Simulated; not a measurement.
# EuAl4: which magnetic order is lowest

Does EuAl4 prefer parallel or opposed moments?

Main program and level: unnamed code; PBE with U = 6 eV on Eu f; plane-wave spin-polarised DFT, collinear, PAW, self-consistent single point; PAW set soft_1.

**What experiment says.**

“Charge density wave behavior and order-disorder in the antiferromagnetic metallic series Eu(Ga1-xAlx)4” (2018, arxiv:1804.02076) reports for EuAl4, tetragonal BaAl4-type, by magnetisation isotherms up to 7 T (self-flux grown single crystal, 1.8 K): moment (saturation moment per Eu2+) 7 μB [field-saturated moment, rounded value stated collectively for all compounds except x = 0 …].

### 1. Set-up

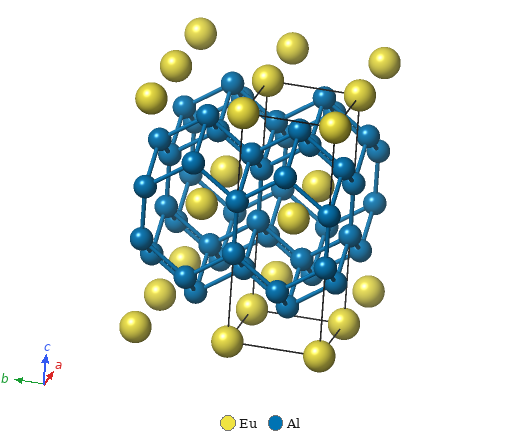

Start, viewed from a free direction; europium yellow, aluminium blue. 2×2×1 cells are drawn. This picture shows the conventional cell, with its axes. Some periodic images of atoms are drawn too.

### 2. Order 1, typed as ferro +

The first start has every moment pointing the same way.

input.yaml reads:

```yaml
crystal:
  lattice:
    - [-2.16793605, 2.16793605, 5.59596076]
    - [2.16793605, -2.16793605, 5.59596076]
    - [2.16793605, 2.16793605, -5.59596076]
  atoms:
    - { symbol: Eu, position: [0.0, 0.0, 0.0], spin: 7.0 }
    - { symbol: Al, position: [0.75, 0.25, 0.5] }
    - { symbol: Al, position: [0.25, 0.75, 0.5] }
    - { symbol: Al, position: [0.61421814, 0.61421814, 0.0] }
    - { symbol: Al, position: [0.38578186, 0.38578186, 0.0] }
magnetization:
  spin_polarized: true
kpoints:
  mp_grid: { grid: [10, 10, 10] }
hamiltonian:
  xc: pbe
  hubbard:
    sites: [{ species: Eu, l: f, u_eff: 6.0 }]
    projectors: ortho-atomic
  pseudopotentials: { kind: paw, paw: { folder: soft_1 } }
scf:
  occupations: { method: fermi_dirac, width: 0.05 }
  lower_state_search: "off"
checkpoint:
  write: ground.run
  compress: false
  write_wavefunctions: false
  write_every: 100000
```

The run is started by

```console
$ dft run input.yaml --threads 4 --pin off --max-ram 8192MiB --backend cpu --events-out ev --progress --plain --runs-dir out
```

Numbers of over 12 decimals in the logs are rounded to 6 here.

Output:

```text
basis.fft_grid_basis auto: the FFT boxes are laid along the combinations [[1, 0, 1], [0, 1, 1], [0, 0, 1]] of the cell's own vectors, 4.336, 4.336 and 6.381 Å long. The dense box has 30×30×45 points. Along the cell's own vectors, as sized, it would have 45×45×45, 2.25 times as many. Of the 16 symmetry operations that the crystal satisfies within crystal.symmetry.tolerance (time reversal apart; of a slab, those that k [...]
Engine: dft, aarch64-unknown-linux-gnu
Pseudopotentials: kind: paw
Pseudopotential: Eu, paw, valence charge 17, recommended cutoff 420 eV (normal), soft_1/Eu.paw
Pseudopotential: Al, paw, valence charge 3, recommended cutoff 420 eV (normal), soft_1/Al.paw
Functional definition: PBE
  parameter kappa = 0.804
  parameter beta = 0.066725
  exchange = pbe_x(kappa = kappa, mu = beta*pi^2/3)
  correlation = pbe_c(beta = beta)
Crystal: 5 atoms, lattice volume = 105.203 Å³
Basis set: ecut = 420 eV, 2059 PW (Γ), FFT grids on a1+a3, a2+a3, a3
Bands: 23, of which v1, the nominal top of the filled ones, is band 15 counted from 1 (14 counted from 0)
Symmetry: 16 space group operations
Space group: I4/mmm (ITA 139), of the structure as read, at distance tolerance 4.7e-5 Å
Magnetic group: BNS 139.531 (UNI 1191), of the structure as read, at distance tolerance 4.7e-5 Å
k-points: 102 of 1000
Non-local potential: Eu, projectors of the file, l = 0: 3, l = 1: 2, l = 2: 2, l = 3: 3
Non-local potential: Al, projectors of the file, l = 0: 2, l = 1: 2, l = 2: 1
PAW form: soft (Blöchl's): semilocal exchange-correlation on the pseudo side does not see the compensation charge
PAW one-centre angular grid: Eu, 590 points (default); XC on 64 Gauss nodes
PAW one-centre angular grid: Al, 110 points (default); XC on 64 Gauss nodes
Initial density: superposition of atomic densities (chi_scale 0.1, normalization cell)
Starting moments: Σ|m| = 7 μB on 1 of 5 sites
Initial wavefunctions: pseudopotential atomic-orbital guess
Functional: x = pbe(κ = 0.804, μ = 0.219515), c = pbe(β = 0.066725)
SCF iter   1: F=—  HF=-10915.994220 eV  |F-HF|=—  |Δ(HF+E_count)|=         —  Δρ=1.77e-1 (↑1.77e-1 ↓1.33e-1)  dr2=2.36e0  dr2_m=2.31e1  M=7.320 μB ∫|m|=7.568 μB  β_m=1.00  ethr=3.10e-3  ⟨swp⟩=6.8  Hψ=25766  notcnv=0
preconditioner: auto → Kerker (q_TF=auto, 2.201 Å⁻¹)  [metal: Δε(μ)=0.011 eV  Ē_g=8.641 eV  σ=0.050 eV  W_gap=0.06  n_scr=14 (ndim 8)  ℏωp=17.7 eV  f_vac=0.000  D(μ)=1.45/eV (n_scr^D=10)]
spin=Collinear: Kerker preconditioning applied to the charge; magnetization (m = ρ↑ − ρ↓) channel mixes plain (no charge-response kernel on spin).
SCF iter   2: F=—  HF=-10910.117737 eV  |F-HF|=—  |Δ(HF+E_count)|=    5.88e0  Δρ=2.90e-2 (↑2.90e-2 ↓1.44e-2)  dr2=6.12e-1  dr2_m=3.48e-1  M=7.122 μB ∫|m|=7.386 μB  β_m=1.00  ethr=3.10e-3  ⟨swp⟩=3.0  Hψ=12889  notcnv=0  defer=377
SCF iter   3: F=—  HF=-10912.471370 eV  |F-HF|=—  |Δ(HF+E_count)|=    2.35e0  Δρ=7.46e-3 (↑7.46e-3 ↓5.60e-3)  dr2=1.54e-1  dr2_m=4.29e-3  M=7.068 μB ∫|m|=7.309 μB  β_m=1.00  ethr=2.11e-3  ⟨swp⟩=2.8  Hψ=9966  notcnv=0  defer=377
SCF iter   4: F=—  HF=-10914.980322 eV  |F-HF|=—  |Δ(HF+E_count)|=    2.51e0  Δρ=5.75e-3 (↑5.75e-3 ↓2.16e-3)  dr2=1.78e-2  dr2_m=1.11e-2  M=7.044 μB ∫|m|=7.273 μB  β_m=0.30  ethr=5.32e-4  ⟨swp⟩=2.9  Hψ=9592  notcnv=0  defer=375
SCF iter   5: F=—  HF=-10916.662631 eV  |F-HF|=—  |Δ(HF+E_count)|=    1.68e0  Δρ=3.69e-3 (↑9.02e-4 ↓3.69e-3)  dr2=7.26e-3  dr2_m=4.45e-3  M=7.055 μB ∫|m|=7.278 μB  β_m=1.00  ethr=6.15e-5  ⟨swp⟩=2.5  Hψ=9847  notcnv=0  defer=373
SCF iter   6: F=—  HF=-10917.312630 eV  |F-HF|=—  |Δ(HF+E_count)|=   6.50e-1  Δρ=3.65e-3 (↑3.65e-3 ↓1.21e-3)  dr2=7.50e-3  dr2_m=5.18e-3  M=7.043 μB ∫|m|=7.260 μB  β_m=0.30  ethr=2.50e-5  ⟨swp⟩=2.6  Hψ=9450  notcnv=0  defer=368
SCF iter   7: F=—  HF=-10917.676031 eV  |F-HF|=—  |Δ(HF+E_count)|=   3.63e-1  Δρ=1.96e-3 (↑1.96e-3 ↓1.47e-3)  dr2=1.09e-3  dr2_m=2.77e-3  M=7.047 μB ∫|m|=7.262 μB  β_m=0.30  ethr=2.50e-5  ⟨swp⟩=2.2  Hψ=9421  notcnv=0  defer=368
SCF iter   8: F=—  HF=-10917.828244 eV  |F-HF|=—  |Δ(HF+E_count)|=   1.52e-1  Δρ=1.65e-3 (↑5.66e-4 ↓1.65e-3)  dr2=3.63e-3  dr2_m=4.15e-4  M=7.055 μB ∫|m|=7.269 μB  β_m=1.00  ethr=3.74e-6  ⟨swp⟩=2.4  Hψ=8762  notcnv=0  defer=368
SCF iter   9: F=—  HF=-10917.910141 eV  |F-HF|=—  |Δ(HF+E_count)|=   8.19e-2  Δρ=4.29e-4 (↑3.61e-4 ↓4.29e-4)  dr2=7.84e-6  dr2_m=1.49e-4  M=7.052 μB ∫|m|=7.265 μB  β_m=1.00  ethr=3.74e-6  ⟨swp⟩=2.2  Hψ=8600  notcnv=0  defer=367
SCF iter  10: F=—  HF=-10917.942004 eV  |F-HF|=—  |Δ(HF+E_count)|=   3.19e-2  Δρ=1.95e-4 (↑8.00e-5 ↓1.95e-4)  dr2=3.61e-5  dr2_m=1.19e-5  M=7.053 μB ∫|m|=7.267 μB  β_m=0.30  ethr=2.70e-8  ⟨swp⟩=3.0  Hψ=10403  notcnv=0  defer=362
Mixer restart at iter 10: flushing history
spin-set hold released at iteration 10 (site moments contracting): the magnetisation degrees of freedom join the quasi-Newton model from the next iteration; the mixer history was flushed
SCF iter  11: F=—  HF=-10917.955988 eV  |F-HF|=—  |Δ(HF+E_count)|=   1.40e-2  Δρ=2.39e-4 (↑1.00e-4 ↓2.39e-4)  dr2=2.69e-5  dr2_m=2.49e-5  M=7.053 μB ∫|m|=7.267 μB  β_m=0.65  ethr=2.70e-8  ⟨swp⟩=3.0  Hψ=8145  notcnv=0  defer=362
SCF iter  12: F=—  HF=-10917.970185 eV  |F-HF|=—  |Δ(HF+E_count)|=   1.42e-2  Δρ=3.11e-4 (↑3.11e-4 ↓1.17e-4)  dr2=3.61e-5  dr2_m=4.38e-5  M=7.052 μB ∫|m|=7.265 μB  β_m=0.76  ethr=2.70e-8  ⟨swp⟩=3.0  Hψ=10890  notcnv=0  defer=362
SCF iter  13: F=—  HF=-10917.970196 eV  |F-HF|=—  |Δ(HF+E_count)|=   1.05e-5  Δρ=9.51e-5 (↑9.51e-5 ↓4.97e-5)  dr2=1.79e-5  dr2_m=7.71e-7  M=7.053 μB ∫|m|=7.266 μB  β_m=0.65  ethr=2.70e-8  ⟨swp⟩=2.0  Hψ=7613  notcnv=0  defer=361
SCF iter  14: F=—  HF=-10917.970187 eV  |F-HF|=—  |Δ(HF+E_count)|=   8.97e-6  Δρ=1.64e-5 (↑1.07e-5 ↓1.64e-5)  dr2=3.63e-8  dr2_m=1.74e-7  M=7.053 μB ∫|m|=7.266 μB  β_m=0.76  ethr=3.45e-10  ⟨swp⟩=9.6  Hψ=29697  notcnv=0
SCF iter  15: F=—  HF=-10917.970187 eV  |F-HF|=—  |Δ(HF+E_count)|=   4.84e-7  Δρ=6.60e-6 (↑2.98e-6 ↓6.60e-6)  dr2=1.45e-8  dr2_m=2.07e-8  M=7.053 μB ∫|m|=7.266 μB  β_m=0.88  ethr=1.25e-10  ⟨swp⟩=3.0  Hψ=10600  notcnv=0
SCF iter  16: F=-10917.970187 eV  HF=-10917.970187 eV  |F-HF|=4.01e-9  |Δ(HF+E_count)|=   9.86e-8  Δρ=1.62e-6 (↑7.26e-7 ↓1.62e-6)  dr2=1.34e-9  dr2_m=1.19e-9  M=7.053 μB ∫|m|=7.266 μB  ethr=5.01e-11  ⟨swp⟩=2.5  Hψ=10189  notcnv=0
SCF 1 converged in 16 iterations: F = -10917.970187 eV  dr2 = 1.34e-9
  greatest PAW one-centre occupation: 1.000 electrons in one spin orbital (limit 2), on the Eu atom at site 0 (counted from 0), in its partial waves of l = 0
SCF converged after 16 iterations
Magnetization: 7.0531 μB (18.0266 up, 10.9734 down)
Absolute magnetization: 7.2667 μB (∫|ρ↑−ρ↓|, with the PAW one-centre terms)
Spin contamination: 0.0537 ħ² per cell (⟨S²⟩ above its minimum at these occupations)
Per-site moments (μB) at R_I (Å): [(6.932134, 1.370220), (-0.018989, 1.092098), (-0.018989, 1.092098), (-0.011732, 1.054614), (-0.011732, 1.054614)]
Free energy (F): -10917.970187 eV
Harris-Foulkes:  -10917.970187 eV  (|F-HF|=4.01e-9)
Internal energy: -10917.957000 eV  (E = F + TS)
E sigma→0 (E₀):  -10917.963594 eV
Entropy (-TS):   -0.013187 eV (-2.637 meV/atom)
Fermi energy:    8.453976 eV
--- Per-component energies (eV) ---
  E_band       = -13.128135
  E_kinetic    = 381.667575
  E_local      = -2620.733057  (includes V_loc(G=0)·N_el)
  E_nonlocal   = 720.261711
  E_hartree    = 1088.732229
  E_xc         = -296.324303
  E_vxc        = -286.439159  (∫ρ·V_xc dr)
  E_hubbard    = 0.226610  (on-site DFT+U / exact-exchange correction)
  E_vhub       = -20.369337  (the Hubbard potential's part of the band-sum identity)
  E_paw        = -8346.178163  (= ΣΔE_a)
  E_vpaw       = -364.978900  (= ΣTr[D̂ρ^β])
  E_aug_tail   = -0.000007  (compensation charges beyond the density's cutoff)
  E_ewald      = -1845.609596
  E_smearing   = -0.013187  (= −TS)
  E_closure    = -0.000000  (closes the sum)
  Σ components = -10917.970187   (vs F -10917.970187, Δ=0.00e0)
Occupation matrices written to <dir>
```

Run time: 18 s. Hardware: 4 threads of Arm Neoverse V1, shared host; peak memory 0.73 GiB; 65 s of CPU time.

Site moment by atom:

```csv
atom,site moment (μB)
Eu1,6.93
Al2,-0.02
Al3,-0.02
Al4,-0.01
Al5,-0.01
```

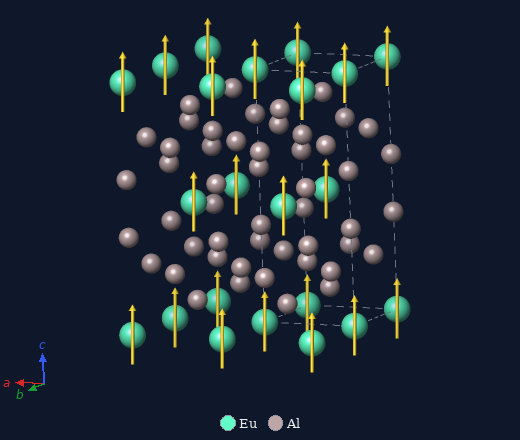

Site moment as arrows, the longest 6.93 μB. Up and down stand for the sign. Arrows give size and sign along the axis of quantisation, drawn up and down the page. 2×2×1 conventional cells are drawn. Some periodic images of atoms are drawn too.

The run ends ferromagnetic, with moments up to 6.93 μB.

### 3. Start 2: antiferro q=(1/2,1/2,1/2) +−

Wavevectors q are in fractions of the reciprocal vectors of the first cell as typed.

Opposed moments come next; the k mesh has the same density, so that energies compare.

The cell is doubled to 10 atoms to hold this order.

input.yaml, the sections that differ from step 2:

```yaml
crystal:
  lattice:
    - [-4.3358721, 4.3358721, 11.19192152]
    - [0.0, 0.0, 11.19192152]
    - [0.0, 4.3358721, 0.0]
  atoms:
    - { symbol: Eu, position: [0.0, 0.0, 0.0], spin: 7.0 }
    - { symbol: Eu, position: [0.5, 0.0, 0.0], spin: -7.0 }
    - { symbol: Al, position: [0.0, 0.25, 0.5] }
    - { symbol: Al, position: [0.5, 0.25, 0.5] }
    - { symbol: Al, position: [0.5, 0.75, 0.5] }
    - { symbol: Al, position: [0.0, 0.75, 0.5] }
    - { symbol: Al, position: [0.0, 0.61421814, 0.0] }
    - { symbol: Al, position: [0.5, 0.61421814, 0.0] }
    - { symbol: Al, position: [0.0, 0.38578186, 0.0] }
    - { symbol: Al, position: [0.5, 0.38578186, 0.0] }
kpoints:
  mp_grid: { grid: [5, 10, 10] }
# magnetization, hamiltonian, scf, checkpoint: as in step 2
```

Output:

```text
[...]
Crystal: 10 atoms, lattice volume = 210.406 Å³
Basis set: ecut = 420 eV, 4133 PW (Γ)
Bands: 46, of which v1, the nominal top of the filled ones, is band 29 counted from 1 (28 counted from 0)
Symmetry: 16 space group operations
[...]
k-points: 63 of 500
[...]
Starting moments: Σ|m| = 14 μB on 2 of 10 sites
Starting magnetic order: antiferromagnet; a translation exchanges its spin sublattices: spin-degenerate at every k-point
[...]
SCF iter   1: F=—  HF=-21832.015996 eV  |F-HF|=—  |Δ(HF+E_count)|=         —  Δρ=1.57e-1 (↑1.57e-1 ↓1.57e-1)  dr2=4.73e0  dr2_m=4.62e1  M=0.000 μB ∫|m|=15.170 μB  β_m=1.00  ethr=3.10e-3  ⟨swp⟩=7.8  Hψ=15519  notcnv=0  defer=113
[...]
SCF iter  13: F=-21835.940989 eV  HF=-21835.940989 eV  |F-HF|=1.83e-9  |Δ(HF+E_count)|=   1.22e-7  Δρ=1.88e-6 (↑1.88e-6 ↓1.88e-6)  dr2=2.65e-8  dr2_m=9.65e-10  M=0.000 μB ∫|m|=14.477 μB  ethr=1.72e-10  ⟨swp⟩=19.4  Hψ=21452  notcnv=0
SCF 1 converged in 13 iterations: F = -21835.940989 eV  dr2 = 2.65e-8
[...]
SCF converged after 13 iterations
Magnetization: 0.0000 μB (29.0000 up, 29.0000 down)
Absolute magnetization: 14.4800 μB (∫|ρ↑−ρ↓|, with the PAW one-centre terms)
[...]
Per-site moments (μB) at R_I (Å): [(6.935421, 1.370220), (-6.935421, 1.370220), (1.2787606127840576e-16, 1.092098), (-2.019647049356662e-17, 1.092098), (-6.792673419320965e-17, 1.092098), (1.276260213240488e-16, 1.092098), (0.00204069, 1.054614), (-0.00204069, 1.054614), (0.00204069, 1.054614), (-0.00204069, 1.054614)]
Free energy (F): -21835.940989 eV
[...]
Internal energy: -21835.913205 eV  (E = F + TS)
E sigma→0 (E₀):  -21835.927097 eV
Entropy (-TS):   -0.027784 eV (-2.778 meV/atom)
Fermi energy:    8.450209 eV
[...]
Occupation matrices written to <dir>
```

Elapsed: 23 s, on 4 threads; peak memory 1.4 GiB; 91 s of CPU time.

Site moment by atom:

| atom | site moment (μB) |
| --- | --- |
| Eu1 | 6.94 |
| Eu2 | -6.94 |
| Al3 | 0.00 |
| Al4 | 0.00 |
| Al5 | 0.00 |
| Al6 | 0.00 |
| Al7 | 0.00 |
| Al8 | 0.00 |
| Al9 | 0.00 |
| Al10 | 0.00 |

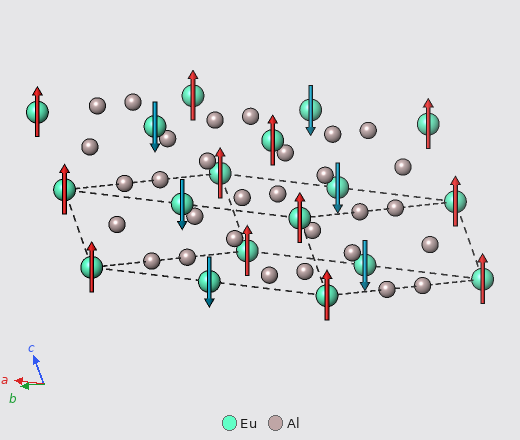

Site moment as arrows, the longest 6.94 μB. Up and down stand for the sign. Arrows give size and sign along the axis of quantisation, drawn up and down the page. The two directions have two colours. 1×1×2 cells are drawn. Some periodic images of atoms are drawn too.

The run ends antiferromagnetic, with moments up to 6.94 μB, 0.0614 meV an atom below the first run in free energy.

### 4. Run 3 (antiferro q=(0,0,1/2) +−)

A self-consistent run from these starting moments shows which magnetic state they lead to.

This order needs a doubled cell of 10 atoms.

This run holds the same structure in another cell (a 12.762 → 6.381 Å, b 11.192 → 6.381 Å, c 4.336 → 12.762 Å, α 90.0 → 140.3°, β 70.1 → 140.3°, γ 28.7 → 57.4°).

input.yaml, the sections that differ from step 3:

```yaml
crystal:
  lattice:
    - [-2.16793605, 2.16793605, 5.59596076]
    - [2.16793605, -2.16793605, 5.59596076]
    - [4.3358721, 4.3358721, -11.19192152]
  atoms:
    - { symbol: Eu, position: [0.0, 0.0, 0.0], spin: 7.0 }
    - { symbol: Eu, position: [0.0, 0.0, 0.5], spin: -7.0 }
    - { symbol: Al, position: [0.75, 0.25, 0.25] }
    - { symbol: Al, position: [0.75, 0.25, 0.75] }
    - { symbol: Al, position: [0.25, 0.75, 0.25] }
    - { symbol: Al, position: [0.25, 0.75, 0.75] }
    - { symbol: Al, position: [0.61421814, 0.61421814, 0.0] }
    - { symbol: Al, position: [0.61421814, 0.61421814, 0.5] }
    - { symbol: Al, position: [0.38578186, 0.38578186, 0.0] }
    - { symbol: Al, position: [0.38578186, 0.38578186, 0.5] }
kpoints:
  mp_grid: { grid: [10, 10, 5] }
# magnetization, hamiltonian, scf, checkpoint: as in step 3
```

Output:

```text
[...]
Crystal: 10 atoms, lattice volume = 210.406 Å³
Basis set: ecut = 420 eV, 4141 PW (Γ)
Bands: 46, of which v1, the nominal top of the filled ones, is band 29 counted from 1 (28 counted from 0)
Symmetry: 8 space group operations
[...]
k-points: 93 of 500
[...]
Starting moments: Σ|m| = 14 μB on 2 of 10 sites
[...]
Free energy (F): -21835.937487 eV
[...]
Internal energy: -21835.909792 eV  (E = F + TS)
E sigma→0 (E₀):  -21835.923639 eV
Entropy (-TS):   -0.027695 eV (-2.770 meV/atom)
Fermi energy:    8.460991 eV
[...]
Occupation matrices written to <dir>
[key lines of the parts left out:]
SCF converged after 16 iterations
Magnetization: 0.0000 μB (29.0000 up, 29.0000 down)
```

The job ended after 28 s (4 threads; peak memory 1.8 GiB; 1.8 min of CPU time).

[end of part 1 of 2]

[Logs and program files are shortened in this print: banners, set-up blocks, solver, clock and traceback lines can be left out without a mark of their own.]

[Logs are printed without paths, hosts, clocks, repeated set-up lines and the standing remarks that a program may print on its own settings, such as how far it seeks lower states.]

[Hosts, paths, dates, database ids (printed as entryN), source tags and the programs' standing remarks are cut or masked in the printed files.]

[Where a cell is said to come from a database of computed structures, the database is the Materials Project.]
